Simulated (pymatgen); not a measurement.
# CePt₄Ge₁₂: neutron powder diffraction

CePt₄Ge₁₂ is cubic, space group Im3̄ (No. 204). What is shown is a simulation from the crystal structure: neutrons of 2.0775 Å, from 5° to 80°, kinematic theory, the atoms at rest. Lines under 0.5 % of the strongest are left out.

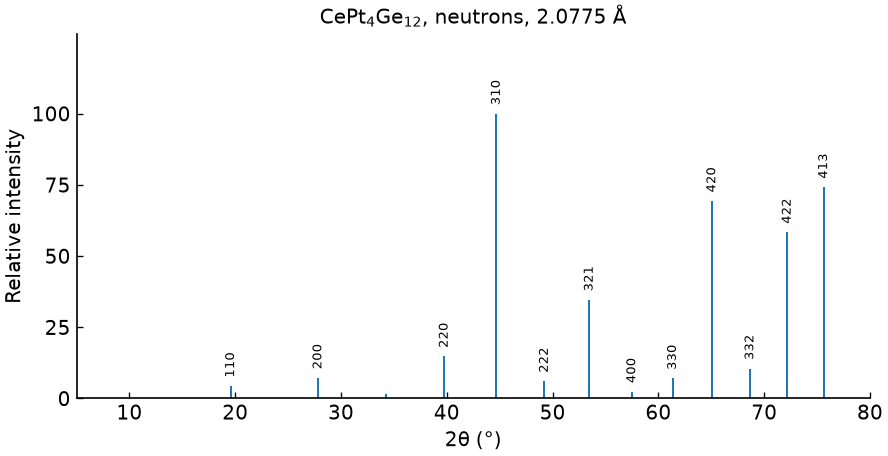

**Where would the line at 65.06° stand with neutrons of 1.15 Å?** The spacing stays at 1.932 Å, so sin θ = 1.15 / (2 × 1.932) = 0.2976 and 2θ = 34.6°.

**What d belongs to the highest line, at 2θ = 44.70°?** d = λ / (2 sin θ) = 2.0775 / (2 × sin 22.350°) = 2.732 Å; the planes are (310).

**The line at 65.06° is (420). How long is the edge of the cubic cell?** a = d√20 = 1.932 × 4.472 = 8.64 Å.

**How many lines reach a fifth of the strongest?** Five: at 44.7°, 53.5°, 65.1°, 72.2° and 75.6°.

The run (pymatgen, neutron powder pattern, CeGe12Pt4) took 1.2 s on 1 thread of Arm Neoverse V2, shared host.
